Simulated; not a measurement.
Molecular dynamics of C2H7NOSi (part 1 of 2)

C2H7NOSi, SMILES C1CO[SiH2]N1, computed with RKS revPBE-d3bjatm/6-31G*.

The geometry comes from this level: PBE0-D4/def2-TZVP. Figures and captions count atoms from 1; the log counts them from 0 in places.

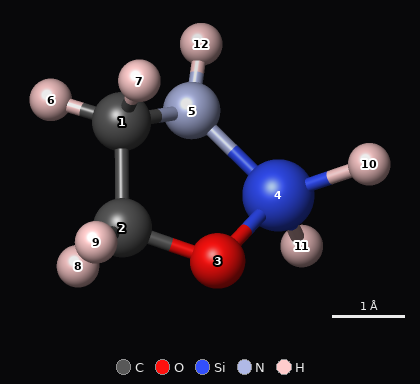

Figure 1. The starting structure (ball-and-stick view, seen at a tilt; atoms are numbered from 1 in the order of the input).

### Results in brief

```tsv
quantity	value
outcome	finished
mean temperature over the second half	236 K
trajectory	50 steps, 50 fs
ensemble	nvt_langevin
temperature in the input	300 K
time step	1 fs
potential energy (last step)	−13599.8823 eV
mean-field energy (last step)	−13599.2207 eV
dispersion energy (last step)	−0.6616 eV
SCF solution under orbital rotations (last step)	stable
largest force (length of the vector) (last step)	1.938 eV/Å
dipole moment (last step)	2.68 D
hardware	4 threads of AMD EPYC, 23 GiB of memory available, shared host
wall time	43 s (CPU time 2.6 min)
peak memory	0.21 GiB
```

So short a trajectory is not equilibrated. The logged temperature at the start can lie below the typed one, since it is counted over all degrees of freedom.

### Input
```yaml
crystal:
  periodic: [false, false, false]
  atoms:
    - {symbol: C, position_ang: [-0.671598, 0.809413, 0.399543]}
    - {symbol: C, position_ang: [-0.115119, -0.327718, 1.252597]}
    - {symbol: O, position_ang: [1.022939, -0.866526, 0.590880]}
    - {symbol: Si, position_ang: [0.892237, -0.657229, -1.044970]}
    - {symbol: N, position_ang: [-0.497641, 0.354776, -0.973290]}
    - {symbol: H, position_ang: [-1.727144, 0.976479, 0.637146]}
    - {symbol: H, position_ang: [-0.125391, 1.740313, 0.610269]}
    - {symbol: H, position_ang: [-0.871154, -1.112904, 1.371893]}
    - {symbol: H, position_ang: [0.187320, 0.019463, 2.242785]}
    - {symbol: H, position_ang: [2.145302, -0.051533, -1.575911]}
    - {symbol: H, position_ang: [0.649734, -1.923087, -1.785445]}
    - {symbol: H, position_ang: [-0.812484, 0.983354, -1.691500]}
basis:
  gaussian: {orbitals: "6-31G*"}
hamiltonian: {xc: {name: revPBE}, dispersion: d3bjatm}
md: {timestep: 1 fs, n_steps: 50, ensemble: nvt_langevin, temperature: 300, initial_velocities: maxwell_boltzmann, friction: 0.01, seed: 721}
```

Command:
```bash
dft run in.yaml --threads 4 --pin off --events-out ev --progress --plain --max-ram 10444MiB
```

### Log
```
Functional definition: revPBE
  name "revPBE"
  cite "Zhang & Yang, Phys. Rev. Lett. 80, 890 (1998) doi:10.1103/PhysRevLett.80.890"
  cite "Perdew, Burke & Ernzerhof, Phys. Rev. Lett. 77, 3865 (1996) doi:10.1103/PhysRevLett.77.3865"
  parameter kappa = 1.245
  parameter beta = 0.06672455060314922
  exchange = pbe_x(kappa = kappa, mu = beta*pi^2/3)
  correlation = pbe_c(beta = beta)
1163 factors; their error is unknown
mean field evaluation 1: about -13589.5731 eV, gradient 7.0e1 eV
mean field evaluation 2: about -13563.1585 eV, gradient 1.3e2 eV
mean field evaluation 4: about -13599.4634 eV, gradient 7.6e0 eV
mean field evaluation 8: about -13599.5759 eV, gradient 1.4e-1 eV
mean field evaluation 16: about -13599.4822 eV, gradient 2.9e-4 eV
mean field -13599.48215253 eV, -499.7717510453 hartree, gradient 3.2e-5 eV, S^2 0.000000; 0 other end points of the search recorded, 0 dependent functions left out
the calculation of the forces begins
reference -13599.48219144 eV, -499.7717524752 hartree; 24, 24 occupied and 69, 69 virtual orbitals, 1163 factors
md step     0: t =     0.00 fs  T =   275.0 K  F+E_penalty+E_count = -13600.15510558 eV  E_kin = 0.426558 eV  (28 SCF iters)
these checks for a lower state are left out or cut short: starts, cluster_reference, orbital_swaps, neighbouring_geometries, increment
1163 factors; their error is unknown
mean field -13599.45973466 eV, -499.7709272040 hartree, gradient 9.9e-6 eV, S^2 0.000000; 0 other end points of the search recorded, 0 dependent functions left out
the calculation of the forces begins
reference -13599.45977344 eV, -499.7709286291 hartree; 24, 24 occupied and 69, 69 virtual orbitals, 1163 factors
md step     1: t =     1.00 fs  T =   252.6 K  F+E_penalty+E_count = -13600.13223546 eV  E_kin = 0.391863 eV  (30 SCF iters, 3 dispersion substeps)
[... from here on the SCF iterations and repeated set-up lines of each step are left out, up to the last step ...]
md step     2: t =     2.00 fs  T =   219.6 K  F+E_penalty+E_count = -13600.08007654 eV  E_kin = 0.340569 eV  (30 SCF iters, 3 dispersion substeps)
md step     3: t =     3.00 fs  T =   186.0 K  F+E_penalty+E_count = -13600.04316118 eV  E_kin = 0.288518 eV  (31 SCF iters, 3 dispersion substeps)
md step     4: t =     4.00 fs  T =   183.6 K  F+E_penalty+E_count = -13600.02545379 eV  E_kin = 0.284769 eV  (31 SCF iters, 3 dispersion substeps)
md step     5: t =     5.00 fs  T =   172.2 K  F+E_penalty+E_count = -13600.00309000 eV  E_kin = 0.267162 eV  (31 SCF iters, 3 dispersion substeps)
md step     6: t =     6.00 fs  T =   159.8 K  F+E_penalty+E_count = -13599.96558151 eV  E_kin = 0.247840 eV  (31 SCF iters, 3 dispersion substeps)
md step     7: t =     7.00 fs  T =   142.3 K  F+E_penalty+E_count = -13599.93017065 eV  E_kin = 0.220738 eV  (31 SCF iters, 3 dispersion substeps)
md step     8: t =     8.00 fs  T =   133.4 K  F+E_penalty+E_count = -13599.92953421 eV  E_kin = 0.206882 eV  (30 SCF iters, 3 dispersion substeps)
md step     9: t =     9.00 fs  T =   158.3 K  F+E_penalty+E_count = -13599.97101522 eV  E_kin = 0.245586 eV  (31 SCF iters, 3 dispersion substeps)
md step    10: t =    10.00 fs  T =   183.9 K  F+E_penalty+E_count = -13600.01458370 eV  E_kin = 0.285244 eV  (30 SCF iters, 3 dispersion substeps)
md step    11: t =    11.00 fs  T =   174.7 K  F+E_penalty+E_count = -13600.01251224 eV  E_kin = 0.270989 eV  (31 SCF iters, 3 dispersion substeps)
md step    12: t =    12.00 fs  T =   162.2 K  F+E_penalty+E_count = -13599.96803653 eV  E_kin = 0.251629 eV  (31 SCF iters, 3 dispersion substeps)
md step    13: t =    13.00 fs  T =   154.0 K  F+E_penalty+E_count = -13599.93174333 eV  E_kin = 0.238848 eV  (31 SCF iters, 3 dispersion substeps)
md step    14: t =    14.00 fs  T =   160.3 K  F+E_penalty+E_count = -13599.94986232 eV  E_kin = 0.248681 eV  (31 SCF iters, 3 dispersion substeps)
md step    15: t =    15.00 fs  T =   208.0 K  F+E_penalty+E_count = -13599.99956829 eV  E_kin = 0.322698 eV  (30 SCF iters, 3 dispersion substeps)
md step    16: t =    16.00 fs  T =   195.2 K  F+E_penalty+E_count = -13600.00743434 eV  E_kin = 0.302713 eV  (30 SCF iters, 3 dispersion substeps)
md step    17: t =    17.00 fs  T =   163.9 K  F+E_penalty+E_count = -13599.95925500 eV  E_kin = 0.254170 eV  (30 SCF iters, 3 dispersion substeps)
md step    18: t =    18.00 fs  T =   149.1 K  F+E_penalty+E_count = -13599.92187667 eV  E_kin = 0.231260 eV  (50 SCF iters, 3 dispersion substeps)
md step    19: t =    19.00 fs  T =   175.5 K  F+E_penalty+E_count = -13599.93613616 eV  E_kin = 0.272175 eV  (33 SCF iters, 3 dispersion substeps)
md step    20: t =    20.00 fs  T =   187.5 K  F+E_penalty+E_count = -13599.96426957 eV  E_kin = 0.290848 eV  (32 SCF iters, 3 dispersion substeps)
md step    21: t =    21.00 fs  T =   203.2 K  F+E_penalty+E_count = -13599.97024860 eV  E_kin = 0.315256 eV  (33 SCF iters, 3 dispersion substeps)
md step    22: t =    22.00 fs  T =   192.5 K  F+E_penalty+E_count = -13599.96129273 eV  E_kin = 0.298532 eV  (33 SCF iters, 3 dispersion substeps)
md step    23: t =    23.00 fs  T =   202.8 K  F+E_penalty+E_count = -13599.95748166 eV  E_kin = 0.314492 eV  (33 SCF iters, 3 dispersion substeps)
md step    24: t =    24.00 fs  T =   227.1 K  F+E_penalty+E_count = -13599.97764452 eV  E_kin = 0.352231 eV  (32 SCF iters, 3 dispersion substeps)
md step    25: t =    25.00 fs  T =   265.6 K  F+E_penalty+E_count = -13600.01934458 eV  E_kin = 0.411957 eV  (31 SCF iters, 3 dispersion substeps)
md step    26: t =    26.00 fs  T =   264.1 K  F+E_penalty+E_count = -13600.03355996 eV  E_kin = 0.409609 eV  (31 SCF iters, 3 dispersion substeps)
md step    27: t =    27.00 fs  T =   247.2 K  F+E_penalty+E_count = -13599.99005773 eV  E_kin = 0.383369 eV  (30 SCF iters, 3 dispersion substeps)
md step    28: t =    28.00 fs  T =   236.8 K  F+E_penalty+E_count = -13599.94236265 eV  E_kin = 0.367253 eV  (31 SCF iters, 3 dispersion substeps)
md step    29: t =    29.00 fs  T =   214.5 K  F+E_penalty+E_count = -13599.92294534 eV  E_kin = 0.332712 eV  (33 SCF iters, 3 dispersion substeps)
md step    30: t =    30.00 fs  T =   202.8 K  F+E_penalty+E_count = -13599.90877492 eV  E_kin = 0.314541 eV  (32 SCF iters, 3 dispersion substeps)
md step    31: t =    31.00 fs  T =   214.0 K  F+E_penalty+E_count = -13599.91355037 eV  E_kin = 0.331868 eV  (32 SCF iters, 3 dispersion substeps)
md step    32: t =    32.00 fs  T =   248.4 K  F+E_penalty+E_count = -13599.95304973 eV  E_kin = 0.385334 eV  (31 SCF iters, 3 dispersion substeps)
md step    33: t =    33.00 fs  T =   284.8 K  F+E_penalty+E_count = -13600.00110169 eV  E_kin = 0.441686 eV  (31 SCF iters, 3 dispersion substeps)
md step    34: t =    34.00 fs  T =   296.6 K  F+E_penalty+E_count = -13600.01239120 eV  E_kin = 0.460068 eV  (30 SCF iters, 3 dispersion substeps)
md step    35: t =    35.00 fs  T =   271.6 K  F+E_penalty+E_count = -13599.96966210 eV  E_kin = 0.421295 eV  (31 SCF iters, 3 dispersion substeps)
md step    36: t =    36.00 fs  T =   236.0 K  F+E_penalty+E_count = -13599.90850731 eV  E_kin = 0.366091 eV  (30 SCF iters, 3 dispersion substeps)
md step    37: t =    37.00 fs  T =   205.5 K  F+E_penalty+E_count = -13599.88908564 eV  E_kin = 0.318832 eV  (31 SCF iters, 3 dispersion substeps)
md step    38: t =    38.00 fs  T =   208.7 K  F+E_penalty+E_count = -13599.90132920 eV  E_kin = 0.323723 eV  (31 SCF iters, 3 dispersion substeps)
md step    39: t =    39.00 fs  T =   183.7 K  F+E_penalty+E_count = -13599.88474338 eV  E_kin = 0.284916 eV  (31 SCF iters, 3 dispersion substeps)
md step    40: t =    40.00 fs  T =   169.5 K  F+E_penalty+E_count = -13599.85348381 eV  E_kin = 0.262881 eV  (32 SCF iters, 3 dispersion substeps)
md step    41: t =    41.00 fs  T =   179.1 K  F+E_penalty+E_count = -13599.85945571 eV  E_kin = 0.277843 eV  (33 SCF iters, 3 dispersion substeps)
md step    42: t =    42.00 fs  T =   208.4 K  F+E_penalty+E_count = -13599.91635189 eV  E_kin = 0.323268 eV  (31 SCF iters, 3 dispersion substeps)
md step    43: t =    43.00 fs  T =   273.4 K  F+E_penalty+E_count = -13599.98780014 eV  E_kin = 0.424084 eV  (30 SCF iters, 3 dispersion substeps)
md step    44: t =    44.00 fs  T =   280.5 K  F+E_penalty+E_count = -13600.01151577 eV  E_kin = 0.435045 eV  (30 SCF iters, 3 dispersion substeps)
md step    45: t =    45.00 fs  T =   245.0 K  F+E_penalty+E_count = -13599.96775354 eV  E_kin = 0.379952 eV  (31 SCF iters, 3 dispersion substeps)
md step    46: t =    46.00 fs  T =   222.2 K  F+E_penalty+E_count = -13599.93279708 eV  E_kin = 0.344590 eV  (31 SCF iters, 3 dispersion substeps)
md step    47: t =    47.00 fs  T =   256.4 K  F+E_penalty+E_count = -13599.96031129 eV  E_kin = 0.397648 eV  (31 SCF iters, 3 dispersion substeps)
md step    48: t =    48.00 fs  T =   266.2 K  F+E_penalty+E_count = -13599.98003685 eV  E_kin = 0.412861 eV  (32 SCF iters, 3 dispersion substeps)
md step    49: t =    49.00 fs  T =   238.5 K  F+E_penalty+E_count = -13599.94356648 eV  E_kin = 0.369882 eV  (32 SCF iters, 3 dispersion substeps)
these checks for a lower state are left out or cut short: starts, cluster_reference, orbital_swaps, neighbouring_geometries, increment
1163 factors; their error is unknown
mean field -13599.22061756 eV, -499.7621398124 hartree, gradient 1.1e-5 eV, S^2 0.000000; 0 other end points of the search recorded, 0 dependent functions left out
the calculation of the forces begins
reference -13599.22065648 eV, -499.7621412428 hartree; 24, 24 occupied and 69, 69 virtual orbitals, 1163 factors
1163 factors; their error is unknown
mean field evaluation 416: about -13599.2206 eV, gradient 1.5e-3 eV
mean field -13599.22061756 eV, -499.7621398124 hartree, gradient 1.1e-5 eV, S^2 0.000000; 1 other end points of the search recorded, 0 dependent functions left out
the calculation of the forces begins
reference -13599.22065648 eV, -499.7621412428 hartree; 24, 24 occupied and 69, 69 virtual orbitals, 1163 factors
md step    50: t =    50.00 fs  T =   204.7 K  F+E_penalty+E_count = -13599.88222273 eV  E_kin = 0.317477 eV  (50 SCF iters, 3 dispersion substeps)
```

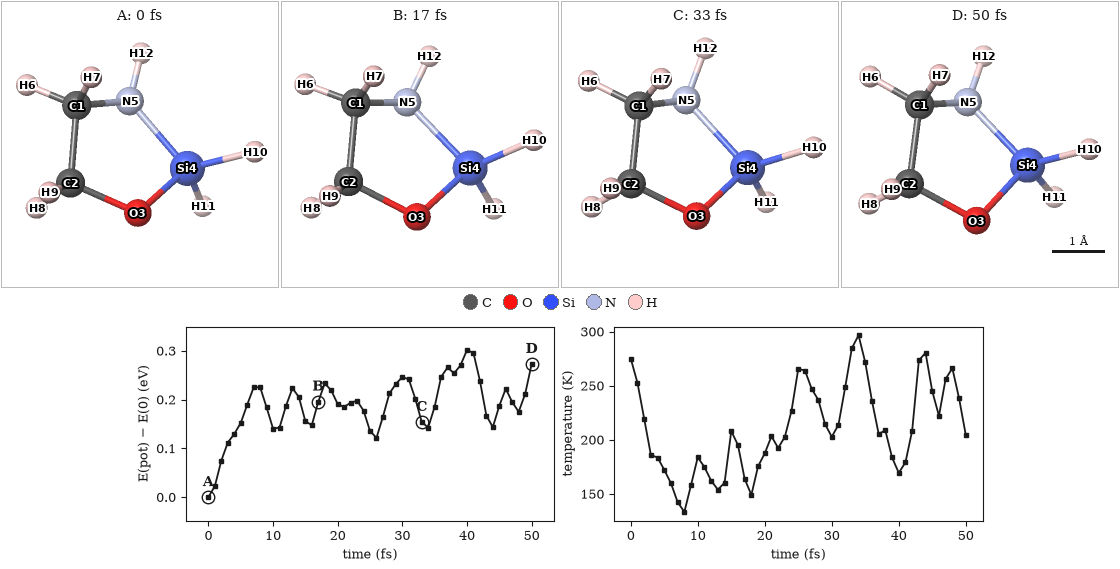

Figure 2. Frames of the molecular dynamics (ball-and-stick, seen at a tilt) above the curves, on which the letters mark them. The trajectory kept here has 51 frames over 50 fs. The temperature starts at 275 K, ranges from 133 to 297 K and averages 236 K over the second half. The potential energy ends 0.273 eV above its first value. After an unweighted best fit of the last frame on the first, the root-mean-square displacement is 0.18 Å.

```
Total energy: -13599.88226165 eV, -499.7864547845 hartree
Atom 0 at    -0.547900     0.910999     0.400978 Å, force     0.054100     1.594929    -0.076808 eV/Å
Atom 1 at    -0.125556    -0.239572     1.371986 Å, force     0.887271     0.798792     0.256500 eV/Å
Atom 2 at     0.952085    -1.045652     0.741016 Å, force    -1.292307     0.968468    -0.633804 eV/Å
Atom 3 at     0.853140    -0.667213    -0.963041 Å, force     1.232398    -1.258950     0.806789 eV/Å
Atom 4 at    -0.539521     0.328240    -0.957079 Å, force    -0.546335     0.320942    -0.703243 eV/Å
Atom 5 at    -1.519084     1.385557     0.665620 Å, force    -0.173819    -0.670280    -0.012419 eV/Å
Atom 6 at     0.133668     1.809441     0.490476 Å, force     0.162769    -0.628695     0.002057 eV/Å
Atom 7 at    -1.029965    -0.836803     1.584052 Å, force     0.227041    -0.331523     0.076282 eV/Å
Atom 8 at     0.295873     0.219252     2.340257 Å, force    -0.557048    -0.664131    -1.067377 eV/Å
Atom 9 at     2.211599    -0.082128    -1.283439 Å, force    -0.137473     0.080298    -0.130489 eV/Å
Atom 10 at     0.646053    -1.853975    -1.855051 Å, force     0.009546    -0.064246    -0.034982 eV/Å
Atom 11 at    -0.815061     0.844247    -1.833500 Å, force     0.133856    -0.145605     1.517495 eV/Å
Dipole moment:    -0.304055     0.447339    -0.138666 e Å
```

### Trajectory as extended XYZ (Å, eV, eV/Å), 17 of the 51 frames kept, from step=0 to step=50
```
12
Properties=species:S:1:pos:R:3:forces:R:3 step=0 time_fs=0.0 energy=-13600.15511 temperature=275.0
C    -0.6716    0.8094    0.3995   -0.1036   0.2444   0.0470
C    -0.1151   -0.3277    1.2526   -0.1972  -0.0239   0.2022
O     1.0229   -0.8665    0.5909    0.8035  -0.4533   0.7972
Si    0.8922   -0.6572   -1.0450    0.2774  -0.1566  -0.7758
N    -0.4976    0.3548   -0.9733   -0.4615  -0.1145  -0.1715
H    -1.7271    0.9765    0.6371   -0.3843   0.0836   0.0824
H    -0.1254    1.7403    0.6103    0.1842   0.3636   0.1051
H    -0.8712   -1.1129    1.3719   -0.2913  -0.2728   0.0627
H     0.1873    0.0195    2.2428    0.0991   0.1212   0.3624
H     2.1453   -0.0515   -1.5759    0.2923   0.0851  -0.1193
H     0.6497   -1.9231   -1.7854   -0.0337  -0.2509  -0.1977
H    -0.8125    0.9834   -1.6915   -0.1847   0.3740  -0.3946
12
Properties=species:S:1:pos:R:3:forces:R:3 step=3 time_fs=3.0 energy=-13600.04316 temperature=186.0
C    -0.6784    0.8213    0.4061   -0.0525  -0.2322  -0.3242
C    -0.1126   -0.3186    1.2604   -1.2916  -0.3957  -0.5867
O     1.0204   -0.8783    0.6028    0.5807  -0.2475   0.3910
Si    0.8894   -0.6579   -1.0576    1.6870   0.1452  -0.3924
N    -0.4838    0.3339   -0.9661   -2.0061   1.8088  -1.1550
H    -1.7326    1.0368    0.6347   -0.3154  -0.3055   0.0088
H    -0.1664    1.7642    0.5739    0.6653   0.6274   0.2188
H    -0.9291   -1.0916    1.3268    0.4880   0.2283   0.2893
H     0.1508    0.0641    2.2301    0.3676  -0.0198   0.9604
H     2.1626    0.0274   -1.6205   -0.4510  -0.3373   0.2550
H     0.7440   -1.9311   -1.8012   -0.1716  -0.3006  -0.1840
H    -0.8165    1.0371   -1.6692    0.4996  -0.9713   0.5190
```
